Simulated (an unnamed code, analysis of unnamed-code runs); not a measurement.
# Formation energy and levels of the vacancy V_O (F centre) in Li2O (Fm-3m)

Wanted: the transition levels of a vacancy in Li2O (Fm-3m), from a cell of 135 host atoms with 1 O taken out.

Program: the unnamed code. Level of theory: place-levels on LDA runs: charge-transition levels and formation energies with image-charge correction and potential alignment at the atomic sites. Results are calculated unless marked as measured.

### 1. Set-up

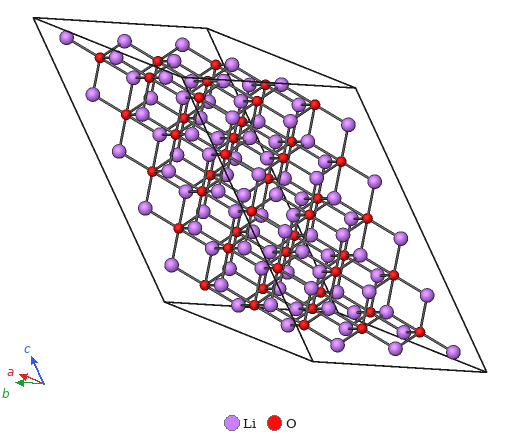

Start, viewed from a free direction; lithium purple, oxygen red.

The cell holds 134 atoms: 90 Li and 44 O. Cell: a = 9.533 Å, b = 9.533 Å, c = 15.888 Å, α = 60.0°, β = 60.0°, γ = 60.0°. It derives from Li2O (space group Fm-3m). Nearest the centre at fractional (0.333, 0.667, 0.600): Li37 at 1.95 Å, Li71 at 1.95 Å, Li22 at 1.95 Å, Li67 at 1.95 Å, Li86 at 1.95 Å, Li83 at 1.95 Å, Li25 at 1.95 Å, Li41 at 1.95 Å.

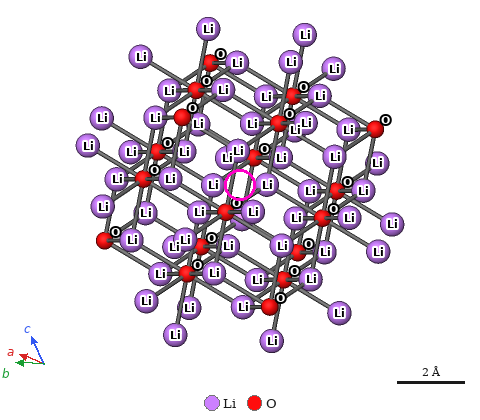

The atoms within 5 Å of the centre. A ring marks the centre wherever it is empty.

The host's dielectric constants go in as inputs: 2.93 for the electrons alone, 6.74 with the ions, computed on the host (DFPT, PBEsol, on the LDA cell), and a cell off the functional's own equilibrium shifts the ionic part.

The cell's shortest repeat is 9.5 Å.

### 2. What was run first

Levels follow from differences of total energies between charge states, each relaxed by itself.

Random displacements of about 0.05 Å break the site symmetry at the start, so that the relaxation can reach a distorted minimum if there is one. Forces are taken at the zone centre alone. The cell holds 1 electron fewer than the neutral one, with a uniform background that keeps it neutral on the whole. The electron count is odd, so at least one spin is unpaired; this run locks the moment at 1 μB.

One state's input; the others differ in charge, spin, start and seed, and in occupations where the table says so.

Contents of qp1_M1.relax_smeared/input.yaml:

```yaml
crystal:
  lattice:
    - [0.0, 2.24695394, 2.24695394]
    - [2.24695394, 0.0, 2.24695394]
    - [2.24695394, 2.24695394, 0.0]
  atoms:
    - { symbol: Li, position: [0.75, 0.75, 0.75] }
    - { symbol: Li, position: [0.25, 0.25, 0.25] }
    - { symbol: O, position: [0.0, 0.0, 0.0] }
  supercell: [3, 3, 5]
  defects: [{ vacancy: 86 }]
total_charge: 1
basis:
  ecutwfc: 420
  xc_grid: 2
hamiltonian:
  xc: lda
kpoints:
  mp_grid: { grid: [1, 1, 1] }
magnetization:
  spin_polarized: true
  initial_magnetization: 1
  spin_locking: { lock_magnetization: hard }
scf:
  occupations: { method: fermi_dirac, width: 0.01 }
  max_iter: 100
output:
  forces: true
  charged_corrections: { epsilon: 2.93, static_epsilon: 6.74 }
relax:
  f_tol: 0.01
  max_steps: 80
  random_displacement: { amplitude: 0.05, seed: 7 }
checkpoint:
  write: "../qp1_M1.relax_smeared.run"
  compress: false
  write_wavefunctions: true
  write_every: 100000
```

On the command line:

```bash
> dft run input.yaml --threads 4 --pin off --max-ram 7536MiB --backend cpu --events-out ev --progress --plain --runs-dir out
```

The run of this state that the levels use, under LDA:

Contents of qp1_M1.point/input.yaml:

```yaml
crystal:
  checkpoint: "../qp1_M1.relax_smeared.run"
  host: checkpoint
total_charge: 1
basis:
  ecutwfc: 420
  xc_grid: 2
hamiltonian:
  xc: lda
kpoints:
  mp_grid: { grid: [1, 1, 1] }
magnetization:
  spin_polarized: true
  initial_magnetization: 1
  spin_locking: { lock_magnetization: hard }
scf:
  occupations: { method: fermi_dirac, width: 0.01 }
  max_iter: 100
output:
  forces: true
  eigenvalues: true
  charged_corrections:
    epsilon: 2.93
    static_epsilon: 6.74
    defect_position: [0.333333, 0.666667, 0.6]
  eigenstates: { localisation: true }
  populations: true
  efg: {}
  band_densities: [{ bands: [v1, v1] }, { bands: [c1, c1] }]
  write_density: true
  write_potential: true
  volumetric_format: npy
  elf: true
checkpoint:
  write: "../qp1_M1.point.run"
  compress: false
  write_wavefunctions: false
  write_every: 100000
```

Relaxations under LDA at the zone centre alone; times on 4 threads of Intel Xeon 6975P-C (Granite Rapids), shared host:

```
charge  moment (μB)  occupations    outcome  steps  largest displacement against the far atoms (Å)  time
    +1            1  fermi-dirac  converged      5                                            0.18  39 s
     0            0  fermi-dirac  converged      5                                            0.09  24 s
```

Single points under LDA at the zone centre alone; times on 4 threads of Intel Xeon 6975P-C (Granite Rapids), shared host:

```
charge  moment (μB)  occupations    outcome   time
    +1            1  fermi-dirac  converged   27 s
     0            0  fermi-dirac  converged  9.3 s
```

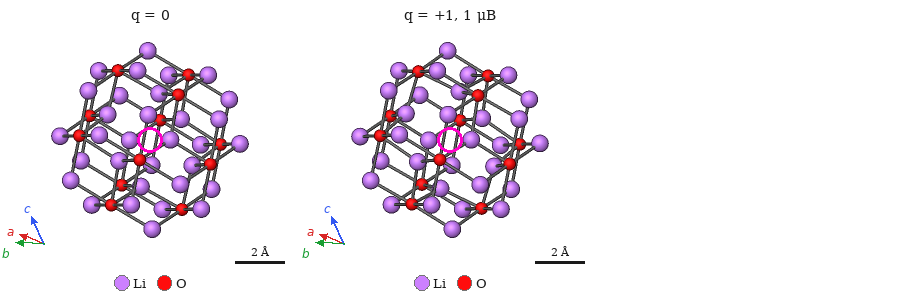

The structures near the centre after relaxation with LDA, by charge. A ring marks the centre wherever it is empty.

Distances (Å) from the ideal centre to the nearest atoms after relaxation with LDA:

```
charge  moment (μB)       1.       2.       3.       4.       5.       6.
     0            0  Li 2.02  Li 2.03  Li 2.03  Li 2.03  Li 2.03  Li 2.03
    +1            1  Li 2.12  Li 2.13  Li 2.13  Li 2.13  Li 2.13  Li 2.13
```

### 3. Levels against the band edges, LDA

A charged cell interacts with its images and the background, and its potential has another zero than the host's. place-levels removes the first by a point-charge model, screened by the static dielectric constant since the ions have relaxed around the charge, and the second by comparing potentials at atoms far from the defect.

The host is a run of the defect-free crystal in the same cutoffs, grids and k-points, so that basis and sampling errors cancel in part in the differences. Its band edges come from a run of the primitive cell that searches the zone for them. Chemical potentials are energies per atom of O (O2 molecule), run with the same functional and cutoff.

Contents of levels.point.yaml:

```yaml
host:
  run: host.point.run
  levels_from: { run: edges.point.run }
states: [qp1_M1.point.run, q0.point.run]
geometry_from:
  qp1_M1.point.run: qp1_M1.relax_smeared.run
  q0.point.run: q0.relax_smeared.run
  host.point.run: host.relax.run
chemical_potentials:
  O:
    energy: -552.351713
    dataset: "<sha256 of the dataset>"
epsilon: 2.93
static_epsilon: 6.74
vertical:
  - { from: qp1_M1.point.run, to: qp1_M1.point_neutral.run }
```

On the command line:

```bash
> dft place-levels levels.point.yaml -- --threads 4 --pin off --max-ram 7536MiB
```

Numbers of over 12 decimals in the logs are rounded to 6 here.

Output:

```text
[... repeated set-up lines and file paths are left out, and long positions are rounded to six places ...]
(+1/0) 2.513 eV above the valence edge, 2.445 eV under the conduction edge
formation energy of charge +1: +4.665 eV with the Fermi level at the valence edge
formation energy of charge 0: +7.177 eV with the Fermi level at the valence edge
vertical +1 to 0: no energy, since no alignment is typed
  the change from vertical[0].from (qp1_M1.point.run) to vertical[0].to (qp1_M1.point_neutral.run): by its potential at epsilon 2.93 it stands at 0.333 0.667 0.600, with an rms radius of about 1.6 Å (0.9 0.9 1.0 Å across the planes of the cell's vectors); [...]
  edges by lda of host.levels_from (edges.point.run), its mesh sampled to repeats of 34.95 Å (the valence edge -0.012 eV and the conduction edge -0.752 eV from those of the host's own run), gap 4.957 eV; the host is sampled to repeats of 9.53 Å
  the defect's cells are sampled to repeats of 9.53 Å, like sampling
  charge +1: -42731.9871 eV with its correction of +0.202 eV, at epsilon 6.74, aligned at sites: -0.0862 eV, mean over 84 atomic sites at or beyond 4.77 Å from the defect at [0.3333, 0.6667, 0.6000], with +0.000000 for the charge's moments and without [...]
  charge 0: +0.000 eV for its dipole among its images, +0.000 omitted
  of states[0] (qp1_M1.point.run): its only k-point is the zone centre, where a defect's energies can be off by tenths of an eV or more: see "From the zone centre to a mesh" in the quickstart
  of states[1] (q0.point.run): its only k-point is the zone centre, where a defect's energies can be off by tenths of an eV or more: see "From the zone centre to a mesh" in the quickstart
  of vertical[0].from (qp1_M1.point.run): its only k-point is the zone centre, where a defect's energies can be off by tenths of an eV or more: see "From the zone centre to a mesh" in the quickstart
  of vertical[0].to (qp1_M1.point_neutral.run): its only k-point is the zone centre, where a defect's energies can be off by tenths of an eV or more: see "From the zone centre to a mesh" in the quickstart
```

Wall time 0.27 s (4 threads of Intel Xeon 6975P-C (Granite Rapids), shared host).

Levels between the charges placed, in eV above the valence top:

```
     gap (eV)  (+1/0)
LDA      4.96    2.51
```

Corrections by state:

```
charge  moment (μB)  image terms and alignment (eV)  band filling (eV)  ε used  over the lowest of its charge, as the program ranks them, band filling apart (eV)
    +1          1.0                           0.202                  -    6.74                                                                              0.000
     0          0.0                           0.000                  -       -                                                                              0.000
```

The charged structures listed were also run neutral, and place-levels reads from each pair, by the potential or the spins, how wide the charge is by which they differ; that can be the carrier of either run.

```
charge  rms radius (Å)  spread where it is widest against the cell (Å)  wide from (Å)  reading
    +1             1.6                                            0.86           1.35   narrow
```

The neutral runs of these pairs need not share the spin of the lowest neutral state, and very wide values only mean spread over the cell.

From the program's caveats on the states, each cut to its opening words:

- charge +1 (1 μB), 0: its only k-point is the zone centre, where a defect's energies can be off by tenths of an eV or more

The host's formation energy from the elements is -2.097 eV per atom; it sets how far the chemical potentials can move.

Limit set by the element alone; other compounds of these elements are not counted. Chemical potentials from the elements' reference states: Li 0.00 eV, O -6.29 eV. Formation energies (Li-rich), with the Fermi level at the valence top and at the conduction bottom (gap 4.96 eV):

```
charge  at valence top (eV)  at conduction bottom (eV)  correction included (eV)
    +1                -1.63                       3.33                      0.20
     0                 0.89                       0.89                      0.00
```

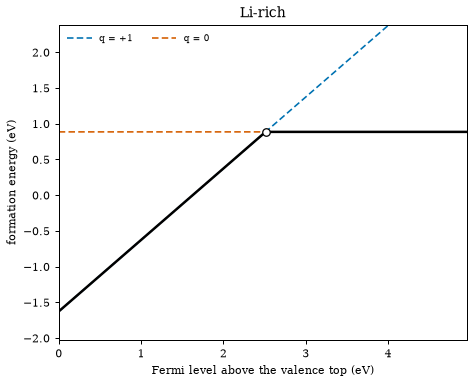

Formation energy against Fermi level; the thick line follows the lowest charge state and circles mark the transition levels.

Limit set by the element alone; other compounds of these elements are not counted. Chemical potentials from the elements' reference states: O 0.00 eV, Li -3.15 eV. Formation energies (O-rich), with the Fermi level at the valence top and at the conduction bottom (gap 4.96 eV):

```
charge  at valence top (eV)  at conduction bottom (eV)  correction included (eV)
    +1                 4.66                       9.62                      0.20
     0                 7.18                       7.18                      0.00
```

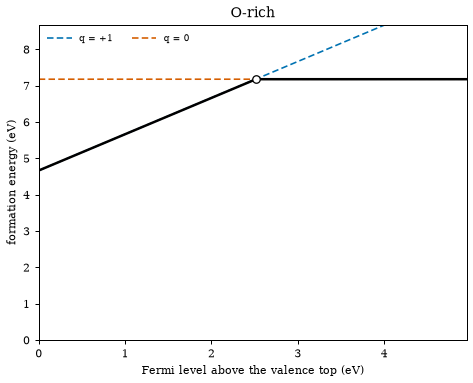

Formation energy against Fermi level; the thick line follows the lowest charge state and circles mark the transition levels.

Charge transition levels, in eV, zero at the valence-band top of the host:

```
                conduction bottom  valence top
V_O (F centre)               4.96         0.00
```

```
                 level  energy (eV)
V_O (F centre)  (+1/0)         2.51
```

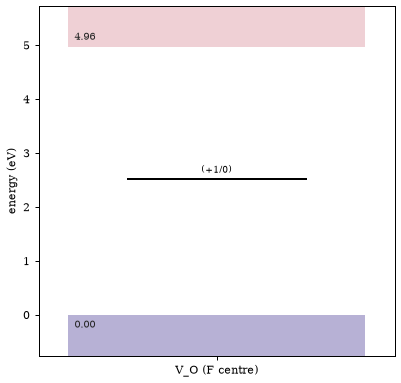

Charge transition levels. Shaded: valence and conduction bands.

### 4. Outcome

| Property | Result |
| --- | --- |
| gap of the host | 4.96 eV (LDA) |
| level (plus 1/0) | 2.51 eV above the valence top |
| lowest of the charges placed, just above the valence top (0.02 eV) | +1 |
| lowest of the charges placed, just below the conduction bottom (0.02 eV) | 0 |
| lowest formation energy at mid-gap of the charges run, Li-rich | 0.85 eV |
| lowest formation energy at mid-gap of the charges run, O-rich | 7.14 eV |

In words: Of the charges placed (0 and +1), the lowest changes at 2.51 eV (+1/0) above the valence top, in a gap of 4.96 eV. Charges above +1 and below 0 were not placed, so these runs say nothing of levels that involve them. States placed: +1 at 1 μB; 0 at 0 μB. Other spin states or structures, where not listed, weren't placed. Limits: sampling at the zone centre alone can move energies of charged and open-shell states by tenths of an eV or more in cells of this size; LDA makes the gap too small and tends to spread out bound carriers; where a gas molecule sets a chemical potential or the host's formation energy, its binding is uncorrected.

[Logs are printed without paths, hosts, clocks, repeated set-up lines and the standing remarks that a program may print on its own settings, such as how far it seeks lower states.]

[Hosts, paths, dates, database ids (printed as entryN), source tags and the programs' standing remarks are cut or masked in the printed files.]

[Where a table of states has a column of steps, it counts the stored structures, which are thinned; the runs took as many ionic steps or more.]

[A defect's name tells the site on which it was built; relaxed atoms can leave that site.]

[For some hosts the program warned that the k-mesh of the response run may be too coarse for force constants and the static dielectric constant; such warnings are not shown here.]
